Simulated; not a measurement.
**B₃ (quartet): wB97M-V, B2PLYP over a scan of the distance B1–B2, 6-31G**

Aim: run B₃ (quartet) with these functionals over a scan of the distance B1–B2, and hold them against the top wave-function level at the same points.

Program: an electronic-structure code, Gaussian basis. Level of theory: 6-31G, all electrons in the functionals, frozen cores in the correlation of double hybrids and RPA. These are calculated values, not measurements.

To be run: wB97M-V, B2PLYP, at 1.244 Å; 1.336 Å; 1.522 Å; 1.655 Å; 1.858 Å; 2.099 Å; 2.428 Å; 2.843 Å; 3.343 Å; 4.084 Å; 5.204 Å.

4 further runs of the same task are left out: 1 for a known fault of the program, 3 that didn't finish. Runs told in other sessions of the task aren't counted.

**1. The geometry**

The geometry derives from a PBE0/def2-TZVP stationary point (not a proven minimum). One bond is set to the value named and the two fragments are kept rigid.

3 atoms, charge 0, spin multiplicity 4.

Atoms are counted from 1 here; the program's logs count them from 0.

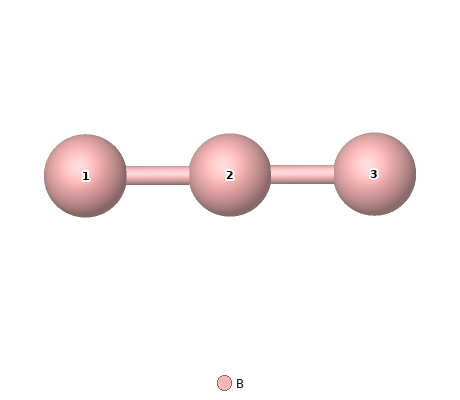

The geometry (boron pink); atoms are numbered from 1 in the order of the file.

As a file:

```xyz
3
B3
B     0.0000    0.0000    1.5215
B     0.0000    0.0000    0.0000
B     0.0000    0.0000   -1.5215
```

No dispersion term is added; wB97M-V holds VV10 nonlocal correlation.

The geometry shown and the zero of energy belong to the point 1.522 Å. The yardstick, FCI, and other wave-function levels (R restricted, U unrestricted, valence and pair active spaces) come from earlier runs.

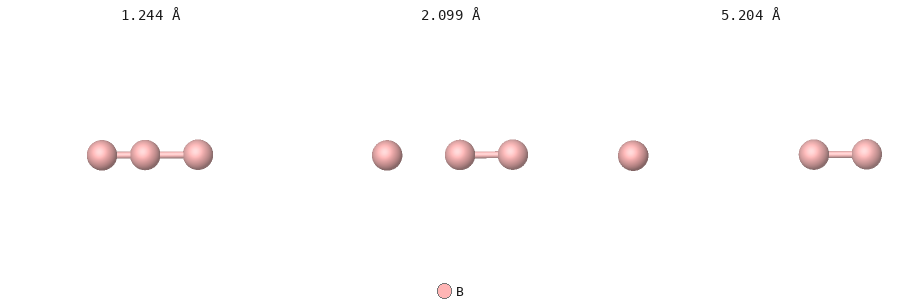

Three points of the scan; sticks are drawn by distance.

**2. wB97M-V, 1.244 Å**

File in.yaml:

```yaml
crystal:
  periodic: [false, false, false]
  atoms:
    - {symbol: B, position_ang: [0.000000, 0.000000, -1.336500]}
    - {symbol: B, position_ang: [0.000000, 0.000000, -0.092500]}
    - {symbol: B, position_ang: [0.000000, 0.000000, 1.429000]}
basis:
  gaussian: {orbitals: 6-31G}
magnetization: {spin_polarized: true, initial_magnetization: 3}
hamiltonian: {xc: {name: wB97M-V}}
output: {forces: true, orbitals: {seedname: orbitals}}
```

Started as:

```sh
$ dft run in.yaml --threads 1 --pin off --events-out ev --progress --plain --max-ram 2560MiB --backend cpu
```

Output, cut to the lines that bear on the results:

```text
Functional definition: wB97M-V
  name "wB97M-V"
  cite "Mardirossian & Head-Gordon, J. Chem. Phys. 144, 214110 (2016) doi:10.1063/1.4952647"
  cite "Becke, J. Chem. Phys. 107, 8554 (1997) doi:10.1063/1.475007"
  cite "Vydrov & Van Voorhis, J. Chem. Phys. 133, 244103 (2010) doi:10.1063/1.3521275"
  # Of w^i u^j: cxij and so on, Table III.
[...]
  gx(w, u) = 1 - cx + cx01*u + cx10*w
  gss(w, u) = css00 + css04*u^4 + css10*w + css20*w^2 + css43*w^4*u^3
  gos(w, u) = cos00 + cos10*w + (cos20 + cos21*u)*w^2 + (cos60 + cos61*u)*w^6
[...]
      + integral(e_c_pw_mod_opposite_spin*gos(b97_w_opposite, b97_u_opposite)) + vv10(b, c)
378 factors; integrals over basis functions are off by at most 1.0e-4 eV
117 factors; integrals over basis functions are off by at most 4.0e-6 eV
[...]
mean field -2015.77698741 eV, -74.0784379447 hartree, gradient 6.6e-5 eV, S^2 3.753104; 3 other end points of the search recorded, 0 dependent functions left out
[...]
reference -2015.77701497 eV, -74.0784389575 hartree; 9, 6 occupied and 18, 21 virtual orbitals, 378 factors
Total energy: -2015.77701497 eV, -74.0784389575 hartree
Atom 0 at     0.000000     0.000000    -1.336500 Å, force     0.000000     0.000000   -18.033340 eV/Å
Atom 1 at     0.000000     0.000000    -0.092500 Å, force    -0.000000    -0.000000    17.777145 eV/Å
Atom 2 at     0.000000     0.000000     1.429000 Å, force     0.000000     0.000000     0.256195 eV/Å
Dipole moment:     0.000000     0.000000     0.244630 e Å
```

It took 3.5 s on 1 thread of AMD EPYC 7R13, shared host.

From the report: ⟨S²⟩ of the determinant 3.753 (pure quartet: 3.75).

**3. wB97M-V, 1.336 Å**

File in.yaml:

```yaml
crystal:
  periodic: [false, false, false]
  atoms:
    - {symbol: B, position_ang: [0.000000, 0.000000, -1.397833]}
    - {symbol: B, position_ang: [0.000000, 0.000000, -0.061833]}
    - {symbol: B, position_ang: [0.000000, 0.000000, 1.459667]}
basis:
  gaussian: {orbitals: 6-31G}
magnetization: {spin_polarized: true, initial_magnetization: 3}
hamiltonian: {xc: {name: wB97M-V}}
output: {orbitals: {seedname: orbitals}}
```

The command is unchanged.

Output, cut to the lines that bear on the results:

```text
Functional definition: wB97M-V
  name "wB97M-V"
  cite "Mardirossian & Head-Gordon, J. Chem. Phys. 144, 214110 (2016) doi:10.1063/1.4952647"
  cite "Becke, J. Chem. Phys. 107, 8554 (1997) doi:10.1063/1.475007"
  cite "Vydrov & Van Voorhis, J. Chem. Phys. 133, 244103 (2010) doi:10.1063/1.3521275"
  # Of w^i u^j: cxij and so on, Table III.
[...]
  gx(w, u) = 1 - cx + cx01*u + cx10*w
  gss(w, u) = css00 + css04*u^4 + css10*w + css20*w^2 + css43*w^4*u^3
  gos(w, u) = cos00 + cos10*w + (cos20 + cos21*u)*w^2 + (cos60 + cos61*u)*w^6
[...]
      + integral(e_c_pw_mod_opposite_spin*gos(b97_w_opposite, b97_u_opposite)) + vv10(b, c)
378 factors; integrals over basis functions are off by at most 1.1e-4 eV
117 factors; integrals over basis functions are off by at most 4.6e-6 eV
[...]
mean field -2017.02174159 eV, -74.1241818171 hartree, gradient 4.7e-5 eV, S^2 3.752879; 3 other end points of the search recorded, 0 dependent functions left out
reference -2017.02176938 eV, -74.1241828381 hartree; 9, 6 occupied and 18, 21 virtual orbitals, 378 factors
Total energy: -2017.02176938 eV, -74.1241828381 hartree
```

Run time: 2.1 s. Hardware: 1 thread of AMD EPYC 7R13, shared host.

From the report: ⟨S²⟩ of the determinant 3.753 (pure quartet: 3.75).

**4. wB97M-V, 1.522 Å**

File in.yaml:

```yaml
crystal:
  periodic: [false, false, false]
  atoms:
    - {symbol: B, position_ang: [0.000000, 0.000000, 1.521500]}
    - {symbol: B, position_ang: [0.000000, 0.000000, 0.000000]}
    - {symbol: B, position_ang: [0.000000, 0.000000, -1.521500]}
basis:
  gaussian: {orbitals: 6-31G}
magnetization: {spin_polarized: true, initial_magnetization: 3}
hamiltonian: {xc: {name: wB97M-V}}
output: {orbitals: {seedname: orbitals}}
```

Same command.

Output, cut to the lines that bear on the results:

```text
Functional definition: wB97M-V
  name "wB97M-V"
  cite "Mardirossian & Head-Gordon, J. Chem. Phys. 144, 214110 (2016) doi:10.1063/1.4952647"
  cite "Becke, J. Chem. Phys. 107, 8554 (1997) doi:10.1063/1.475007"
  cite "Vydrov & Van Voorhis, J. Chem. Phys. 133, 244103 (2010) doi:10.1063/1.3521275"
  # Of w^i u^j: cxij and so on, Table III.
[...]
  gx(w, u) = 1 - cx + cx01*u + cx10*w
  gss(w, u) = css00 + css04*u^4 + css10*w + css20*w^2 + css43*w^4*u^3
  gos(w, u) = cos00 + cos10*w + (cos20 + cos21*u)*w^2 + (cos60 + cos61*u)*w^6
[...]
      + integral(e_c_pw_mod_opposite_spin*gos(b97_w_opposite, b97_u_opposite)) + vv10(b, c)
378 factors; integrals over basis functions are off by at most 1.3e-4 eV
117 factors; integrals over basis functions are off by at most 5.4e-6 eV
[...]
mean field -2017.78715466 eV, -74.1523102284 hartree, gradient 7.4e-6 eV, S^2 3.752208; 7 other end points of the search recorded, 0 dependent functions left out
reference -2017.78718293 eV, -74.1523112673 hartree; 9, 6 occupied and 18, 21 virtual orbitals, 378 factors
Total energy: -2017.78718293 eV, -74.1523112673 hartree
```

It took 3.9 s on 1 thread of AMD EPYC 7R13, shared host.

From the report: ⟨S²⟩ of the determinant 3.752 (pure quartet: 3.75).

**5. wB97M-V, 1.655 Å**

File in.yaml:

```yaml
crystal:
  periodic: [false, false, false]
  atoms:
    - {symbol: B, position_ang: [0.000000, 0.000000, 1.610500]}
    - {symbol: B, position_ang: [0.000000, 0.000000, -0.044500]}
    - {symbol: B, position_ang: [0.000000, 0.000000, -1.566000]}
basis:
  gaussian: {orbitals: 6-31G}
magnetization: {spin_polarized: true, initial_magnetization: 3}
hamiltonian: {xc: {name: wB97M-V}}
output: {orbitals: {seedname: orbitals}}
```

Launched as before.

Output, cut to the lines that bear on the results:

```text
Functional definition: wB97M-V
  name "wB97M-V"
  cite "Mardirossian & Head-Gordon, J. Chem. Phys. 144, 214110 (2016) doi:10.1063/1.4952647"
  cite "Becke, J. Chem. Phys. 107, 8554 (1997) doi:10.1063/1.475007"
  cite "Vydrov & Van Voorhis, J. Chem. Phys. 133, 244103 (2010) doi:10.1063/1.3521275"
  # Of w^i u^j: cxij and so on, Table III.
[...]
  gx(w, u) = 1 - cx + cx01*u + cx10*w
  gss(w, u) = css00 + css04*u^4 + css10*w + css20*w^2 + css43*w^4*u^3
  gos(w, u) = cos00 + cos10*w + (cos20 + cos21*u)*w^2 + (cos60 + cos61*u)*w^6
[...]
      + integral(e_c_pw_mod_opposite_spin*gos(b97_w_opposite, b97_u_opposite)) + vv10(b, c)
378 factors; integrals over basis functions are off by at most 1.4e-4 eV
117 factors; integrals over basis functions are off by at most 5.6e-6 eV
[...]
mean field -2017.64339052 eV, -74.1470269939 hartree, gradient 1.1e-5 eV, S^2 3.935242; 5 other end points of the search recorded, 0 dependent functions left out
reference -2017.64341900 eV, -74.1470280405 hartree; 9, 6 occupied and 18, 21 virtual orbitals, 378 factors
Total energy: -2017.64341900 eV, -74.1470280405 hartree
```

It took 3.8 s on 1 thread of AMD EPYC 7R13, shared host.

From the report: ⟨S²⟩ of the determinant 3.935 (pure quartet: 3.75).

From 1.522 Å: +13.9 kJ/mol.

**6. wB97M-V, 1.858 Å**

File in.yaml:

```yaml
crystal:
  periodic: [false, false, false]
  atoms:
    - {symbol: B, position_ang: [0.000000, 0.000000, 1.745833]}
    - {symbol: B, position_ang: [0.000000, 0.000000, -0.112167]}
    - {symbol: B, position_ang: [0.000000, 0.000000, -1.633667]}
basis:
  gaussian: {orbitals: 6-31G}
magnetization: {spin_polarized: true, initial_magnetization: 3}
hamiltonian: {xc: {name: wB97M-V}}
output: {forces: true, orbitals: {seedname: orbitals}}
```

Same command.

Output, cut to the lines that bear on the results:

```text
Functional definition: wB97M-V
  name "wB97M-V"
  cite "Mardirossian & Head-Gordon, J. Chem. Phys. 144, 214110 (2016) doi:10.1063/1.4952647"
  cite "Becke, J. Chem. Phys. 107, 8554 (1997) doi:10.1063/1.475007"
  cite "Vydrov & Van Voorhis, J. Chem. Phys. 133, 244103 (2010) doi:10.1063/1.3521275"
  # Of w^i u^j: cxij and so on, Table III.
[...]
  gx(w, u) = 1 - cx + cx01*u + cx10*w
  gss(w, u) = css00 + css04*u^4 + css10*w + css20*w^2 + css43*w^4*u^3
  gos(w, u) = cos00 + cos10*w + (cos20 + cos21*u)*w^2 + (cos60 + cos61*u)*w^6
[...]
      + integral(e_c_pw_mod_opposite_spin*gos(b97_w_opposite, b97_u_opposite)) + vv10(b, c)
378 factors; integrals over basis functions are off by at most 1.4e-4 eV
117 factors; integrals over basis functions are off by at most 5.8e-6 eV
[...]
mean field -2017.59836854 eV, -74.1453724664 hartree, gradient 4.7e-6 eV, S^2 3.752023; 1 other end points of the search recorded, 0 dependent functions left out
[...]
reference -2017.59839736 eV, -74.1453735256 hartree; 9, 6 occupied and 18, 21 virtual orbitals, 378 factors
Total energy: -2017.59839736 eV, -74.1453735256 hartree
Atom 0 at     0.000000     0.000000     1.745833 Å, force    -0.000000     0.000000    -1.195555 eV/Å
Atom 1 at     0.000000     0.000000    -0.112167 Å, force     0.000000    -0.000000     2.234291 eV/Å
Atom 2 at     0.000000     0.000000    -1.633667 Å, force    -0.000000     0.000000    -1.038736 eV/Å
Dipole moment:     0.000000    -0.000000    -0.312164 e Å
```

Run time: 1.9 s. Hardware: 1 thread of AMD EPYC 7R13, shared host.

From the report: ⟨S²⟩ of the determinant 3.752 (pure quartet: 3.75).

From 1.522 Å: +18.2 kJ/mol.

**7. wB97M-V, 2.099 Å**

File in.yaml:

```yaml
crystal:
  periodic: [false, false, false]
  atoms:
    - {symbol: B, position_ang: [0.000000, 0.000000, 1.906500]}
    - {symbol: B, position_ang: [0.000000, 0.000000, -0.192500]}
    - {symbol: B, position_ang: [0.000000, 0.000000, -1.714000]}
basis:
  gaussian: {orbitals: 6-31G}
magnetization: {spin_polarized: true, initial_magnetization: 3}
hamiltonian: {xc: {name: wB97M-V}}
output: {forces: true, orbitals: {seedname: orbitals}}
```

Launched as before.

Output, cut to the lines that bear on the results:

```text
Functional definition: wB97M-V
  name "wB97M-V"
  cite "Mardirossian & Head-Gordon, J. Chem. Phys. 144, 214110 (2016) doi:10.1063/1.4952647"
  cite "Becke, J. Chem. Phys. 107, 8554 (1997) doi:10.1063/1.475007"
  cite "Vydrov & Van Voorhis, J. Chem. Phys. 133, 244103 (2010) doi:10.1063/1.3521275"
  # Of w^i u^j: cxij and so on, Table III.
[...]
  gx(w, u) = 1 - cx + cx01*u + cx10*w
  gss(w, u) = css00 + css04*u^4 + css10*w + css20*w^2 + css43*w^4*u^3
  gos(w, u) = cos00 + cos10*w + (cos20 + cos21*u)*w^2 + (cos60 + cos61*u)*w^6
[...]
      + integral(e_c_pw_mod_opposite_spin*gos(b97_w_opposite, b97_u_opposite)) + vv10(b, c)
378 factors; integrals over basis functions are off by at most 1.5e-4 eV
117 factors; integrals over basis functions are off by at most 7.9e-6 eV
[...]
mean field -2017.14186175 eV, -74.1285961514 hartree, gradient 3.5e-5 eV, S^2 3.753524; 1 other end points of the search recorded, 0 dependent functions left out
[...]
reference -2017.14189108 eV, -74.1285972293 hartree; 9, 6 occupied and 18, 21 virtual orbitals, 378 factors
Total energy: -2017.14189108 eV, -74.1285972293 hartree
Atom 0 at     0.000000     0.000000     1.906500 Å, force     0.000000     0.000000    -2.365173 eV/Å
Atom 1 at     0.000000     0.000000    -0.192500 Å, force     0.000000    -0.000000     3.360132 eV/Å
Atom 2 at     0.000000     0.000000    -1.714000 Å, force    -0.000000    -0.000000    -0.994959 eV/Å
Dipole moment:    -0.000000    -0.000000    -0.038456 e Å
```

Wall time 1.9 s (1 thread of AMD EPYC 7R13, shared host).

From the report: ⟨S²⟩ of the determinant 3.754 (pure quartet: 3.75).

From 1.522 Å: +62.3 kJ/mol.

**8. wB97M-V, 2.428 Å**

File in.yaml:

```yaml
crystal:
  periodic: [false, false, false]
  atoms:
    - {symbol: B, position_ang: [0.000000, 0.000000, 2.125833]}
    - {symbol: B, position_ang: [0.000000, 0.000000, -0.302167]}
    - {symbol: B, position_ang: [0.000000, 0.000000, -1.823667]}
basis:
  gaussian: {orbitals: 6-31G}
magnetization: {spin_polarized: true, initial_magnetization: 3}
hamiltonian: {xc: {name: wB97M-V}}
output: {forces: true, orbitals: {seedname: orbitals}}
```

Same command.

Output, cut to the lines that bear on the results:

```text
Functional definition: wB97M-V
  name "wB97M-V"
  cite "Mardirossian & Head-Gordon, J. Chem. Phys. 144, 214110 (2016) doi:10.1063/1.4952647"
  cite "Becke, J. Chem. Phys. 107, 8554 (1997) doi:10.1063/1.475007"
  cite "Vydrov & Van Voorhis, J. Chem. Phys. 133, 244103 (2010) doi:10.1063/1.3521275"
  # Of w^i u^j: cxij and so on, Table III.
[...]
  gx(w, u) = 1 - cx + cx01*u + cx10*w
  gss(w, u) = css00 + css04*u^4 + css10*w + css20*w^2 + css43*w^4*u^3
  gos(w, u) = cos00 + cos10*w + (cos20 + cos21*u)*w^2 + (cos60 + cos61*u)*w^6
[...]
      + integral(e_c_pw_mod_opposite_spin*gos(b97_w_opposite, b97_u_opposite)) + vv10(b, c)
378 factors; integrals over basis functions are off by at most 1.5e-4 eV
117 factors; integrals over basis functions are off by at most 9.0e-6 eV
[...]
mean field -2016.29044208 eV, -74.0973070556 hartree, gradient 2.3e-5 eV, S^2 3.757747; 1 other end points of the search recorded, 0 dependent functions left out
[...]
reference -2016.29047216 eV, -74.0973081611 hartree; 9, 6 occupied and 18, 21 virtual orbitals, 378 factors
Total energy: -2016.29047216 eV, -74.0973081611 hartree
Atom 0 at     0.000000     0.000000     2.125833 Å, force    -0.000000     0.000000    -2.677623 eV/Å
Atom 1 at     0.000000     0.000000    -0.302167 Å, force     0.000000     0.000000     3.656640 eV/Å
Atom 2 at     0.000000     0.000000    -1.823667 Å, force    -0.000000     0.000000    -0.979017 eV/Å
Dipole moment:    -0.000000     0.000000     0.278534 e Å
```

Run time: 2.1 s. Hardware: 1 thread of AMD EPYC 7R13, shared host.

From the report: ⟨S²⟩ of the determinant 3.758 (pure quartet: 3.75).

From 1.522 Å: +144.4 kJ/mol.

**9. wB97M-V, 2.843 Å**

File in.yaml:

```yaml
crystal:
  periodic: [false, false, false]
  atoms:
    - {symbol: B, position_ang: [0.000000, 0.000000, 2.402500]}
    - {symbol: B, position_ang: [0.000000, 0.000000, -0.440500]}
    - {symbol: B, position_ang: [0.000000, 0.000000, -1.962000]}
basis:
  gaussian: {orbitals: 6-31G}
magnetization: {spin_polarized: true, initial_magnetization: 3}
hamiltonian: {xc: {name: wB97M-V}}
output: {orbitals: {seedname: orbitals}}
```

Same command.

Output, cut to the lines that bear on the results:

```text
Functional definition: wB97M-V
  name "wB97M-V"
  cite "Mardirossian & Head-Gordon, J. Chem. Phys. 144, 214110 (2016) doi:10.1063/1.4952647"
  cite "Becke, J. Chem. Phys. 107, 8554 (1997) doi:10.1063/1.475007"
  cite "Vydrov & Van Voorhis, J. Chem. Phys. 133, 244103 (2010) doi:10.1063/1.3521275"
  # Of w^i u^j: cxij and so on, Table III.
[...]
  gx(w, u) = 1 - cx + cx01*u + cx10*w
  gss(w, u) = css00 + css04*u^4 + css10*w + css20*w^2 + css43*w^4*u^3
  gos(w, u) = cos00 + cos10*w + (cos20 + cos21*u)*w^2 + (cos60 + cos61*u)*w^6
[...]
      + integral(e_c_pw_mod_opposite_spin*gos(b97_w_opposite, b97_u_opposite)) + vv10(b, c)
378 factors; integrals over basis functions are off by at most 1.5e-4 eV
117 factors; integrals over basis functions are off by at most 9.6e-6 eV
[...]
mean field -2015.22514859 eV, -74.0581582421 hartree, gradient 3.4e-5 eV, S^2 3.825939; 3 other end points of the search recorded, 0 dependent functions left out
reference -2015.22517968 eV, -74.0581593844 hartree; 9, 6 occupied and 18, 21 virtual orbitals, 378 factors
Total energy: -2015.22517968 eV, -74.0581593844 hartree
```

It took 2.4 s on 1 thread of AMD EPYC 7R13, shared host.

From the report: ⟨S²⟩ of the determinant 3.826 (pure quartet: 3.75).

From 1.522 Å: +247.2 kJ/mol.

**10. wB97M-V, 3.343 Å**

File in.yaml:

```yaml
crystal:
  periodic: [false, false, false]
  atoms:
    - {symbol: B, position_ang: [0.000000, 0.000000, 2.735833]}
    - {symbol: B, position_ang: [0.000000, 0.000000, -0.607167]}
    - {symbol: B, position_ang: [0.000000, 0.000000, -2.128667]}
basis:
  gaussian: {orbitals: 6-31G}
magnetization: {spin_polarized: true, initial_magnetization: 3}
hamiltonian: {xc: {name: wB97M-V}}
output: {forces: true, orbitals: {seedname: orbitals}}
```

The command is unchanged.

Output, cut to the lines that bear on the results:

```text
Functional definition: wB97M-V
  name "wB97M-V"
  cite "Mardirossian & Head-Gordon, J. Chem. Phys. 144, 214110 (2016) doi:10.1063/1.4952647"
  cite "Becke, J. Chem. Phys. 107, 8554 (1997) doi:10.1063/1.475007"
  cite "Vydrov & Van Voorhis, J. Chem. Phys. 133, 244103 (2010) doi:10.1063/1.3521275"
  # Of w^i u^j: cxij and so on, Table III.
[...]
  gx(w, u) = 1 - cx + cx01*u + cx10*w
  gss(w, u) = css00 + css04*u^4 + css10*w + css20*w^2 + css43*w^4*u^3
  gos(w, u) = cos00 + cos10*w + (cos20 + cos21*u)*w^2 + (cos60 + cos61*u)*w^6
[...]
      + integral(e_c_pw_mod_opposite_spin*gos(b97_w_opposite, b97_u_opposite)) + vv10(b, c)
378 factors; integrals over basis functions are off by at most 1.5e-4 eV
117 factors; integrals over basis functions are off by at most 1.0e-5 eV
[...]
mean field -2014.46437575 eV, -74.0302003558 hartree, gradient 7.2e-6 eV, S^2 4.416142; 2 other end points of the search recorded, 0 dependent functions left out
[...]
reference -2014.46440832 eV, -74.0302015528 hartree; 9, 6 occupied and 18, 21 virtual orbitals, 378 factors
Total energy: -2014.46440832 eV, -74.0302015528 hartree
Atom 0 at     0.000000     0.000000     2.735833 Å, force     0.000000     0.000000    -0.853140 eV/Å
Atom 1 at     0.000000     0.000000    -0.607167 Å, force    -0.000000     0.000000     1.329949 eV/Å
Atom 2 at     0.000000     0.000000    -2.128667 Å, force    -0.000000     0.000000    -0.476808 eV/Å
Dipole moment:     0.000000    -0.000000     0.425777 e Å
```

Wall time 3.3 s (1 thread of AMD EPYC 7R13, shared host).

From the report: ⟨S²⟩ of the determinant 4.416 (pure quartet: 3.75). The determinant of wB97M-V (⟨S²⟩ 4.42) is far from a pure spin state, so its energy mixes those of several spin states; that is harmless only where they are near-degenerate.

From 1.522 Å: +320.6 kJ/mol.

**11. wB97M-V, 4.084 Å**

File in.yaml:

```yaml
crystal:
  periodic: [false, false, false]
  atoms:
    - {symbol: B, position_ang: [0.000000, 0.000000, 3.229833]}
    - {symbol: B, position_ang: [0.000000, 0.000000, -0.854167]}
    - {symbol: B, position_ang: [0.000000, 0.000000, -2.375667]}
basis:
  gaussian: {orbitals: 6-31G}
magnetization: {spin_polarized: true, initial_magnetization: 3}
hamiltonian: {xc: {name: wB97M-V}}
output: {orbitals: {seedname: orbitals}}
```

Launched as before.

Output, cut to the lines that bear on the results:

```text
Functional definition: wB97M-V
  name "wB97M-V"
  cite "Mardirossian & Head-Gordon, J. Chem. Phys. 144, 214110 (2016) doi:10.1063/1.4952647"
  cite "Becke, J. Chem. Phys. 107, 8554 (1997) doi:10.1063/1.475007"
  cite "Vydrov & Van Voorhis, J. Chem. Phys. 133, 244103 (2010) doi:10.1063/1.3521275"
  # Of w^i u^j: cxij and so on, Table III.
[...]
  gx(w, u) = 1 - cx + cx01*u + cx10*w
  gss(w, u) = css00 + css04*u^4 + css10*w + css20*w^2 + css43*w^4*u^3
  gos(w, u) = cos00 + cos10*w + (cos20 + cos21*u)*w^2 + (cos60 + cos61*u)*w^6
[...]
      + integral(e_c_pw_mod_opposite_spin*gos(b97_w_opposite, b97_u_opposite)) + vv10(b, c)
378 factors; integrals over basis functions are off by at most 1.5e-4 eV
117 factors; integrals over basis functions are off by at most 1.2e-5 eV
[...]
mean field -2014.12834424 eV, -74.0178514256 hartree, gradient 1.4e-6 eV, S^2 4.692785; 4 other end points of the search recorded, 0 dependent functions left out
reference -2014.12837868 eV, -74.0178526912 hartree; 9, 6 occupied and 18, 21 virtual orbitals, 378 factors
Total energy: -2014.12837868 eV, -74.0178526912 hartree
```

Wall time 7.5 s (1 thread of AMD EPYC 7R13, shared host).

From the report: ⟨S²⟩ of the determinant 4.693 (pure quartet: 3.75). The determinant of wB97M-V (⟨S²⟩ 4.69) is far from a pure spin state, so its energy mixes those of several spin states; that is harmless only where they are near-degenerate.

From 1.522 Å: +353.0 kJ/mol.

(Continued in part 2 of 2.)
